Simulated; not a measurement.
# BaTiO₃ splits light in two

BaTiO₃, tetragonal, space group P4mm (No. 99); a = 4.000 Å and c = 4.018 Å. The run used PBEsol, from independent transitions between the bands, on a mesh of 8 × 8 × 8 k-points with the bands interpolated in between.

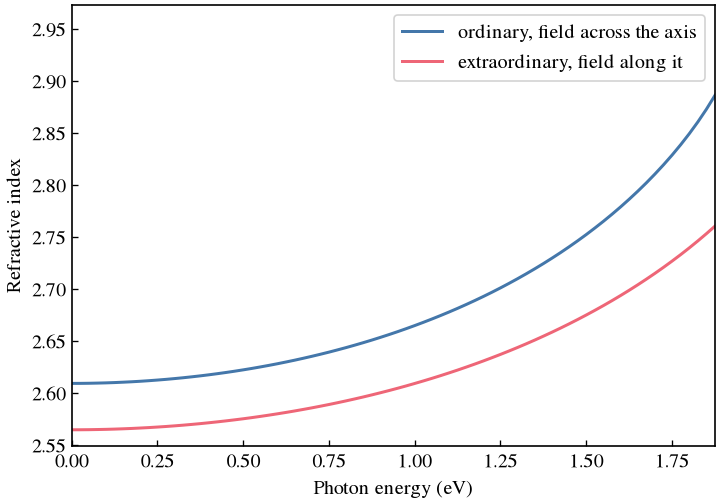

| photon energy (eV) | ordinary | extraordinary | difference |
| --- | --- | --- | --- |
| 0 | 2.609 | 2.565 | −0.044 |
| 1 | 2.665 | 2.609 | −0.056 |

In this calculation the crystal is optically negative below the gap: light polarised along the optic axis sees the lower index, and the difference far below the gap is −0.044. At 1.8 eV, just below the smallest vertical gap of 2.04 eV, it is −0.110. Local fields are left out. They act differently on the two directions and can change the difference.

Excitons, which would raise the index near the gap, are left out. The smallest gap of all, 1.80 eV, is indirect; the weak absorption that sets in there needs phonons and is missing here. PBEsol as a rule gives too small a gap, and with it too large a refractive index.

Cost of the run (SCF, optical response and bands, PBEsol, BaTiO3, 5 atoms, k-mesh 6×6×6, cutoff 420 eV, dense mesh 8×8×8): 60 s of wall time on 4 threads of Intel Xeon at 2.50GHz (Skylake/Cascade Lake), shared host.
